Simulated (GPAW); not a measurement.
# XANES of GaAs at the Ga K edge

GaAs in the cubic space group F4̄3m; a = 5.654 Å. Nearest to the absorbing atom are four As at 2.45 Å. GPAW gave the spectrum, with PBE and dipole transitions into the empty bands. One of the 8 atoms of the repeated cell carries a full core hole. The lines are broadened by a Gaussian of 1.82 eV full width that widens to 3.5 eV at 25 eV.

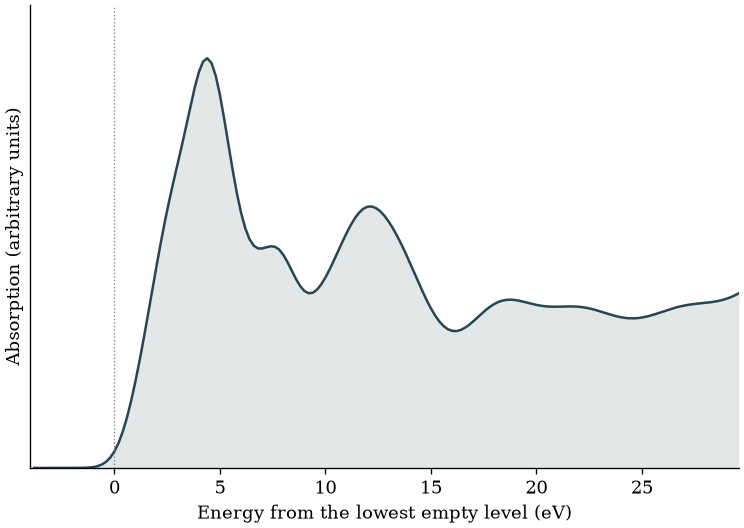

## Questions

1. Which states does this edge probe?
2. At what energy does the curve first reach half of its greatest height?
3. At what energy does the absorption peak in the range shown?

## Answers

1. A K edge shows transitions from the 1s level into empty p states on the absorbing atom.
2. At about 2.0 eV.
3. 4.4 eV above the lowest empty level.

With holes 5.7 Å apart the shape may not be converged with the size of the cell.

Unless a measurement is named, the values are calculated.

Run times and hardware (GPAW, PBE, GaAs, cutoff 430 eV), all on 4 MPI ranks of Intel Xeon Platinum 8488C (Sapphire Rapids), shared host:

| run | atoms | k-mesh | spectrum's k-mesh | empty bands | core hole | wall time |
| --- | --- | --- | --- | --- | --- | --- |
| SCF | 2 | 8×8×8 | – | – | – | 4.6 s |
| core-level spectrum | 8 | 3×3×3 | 4×4×4 | 110 | FCH | 20 s |
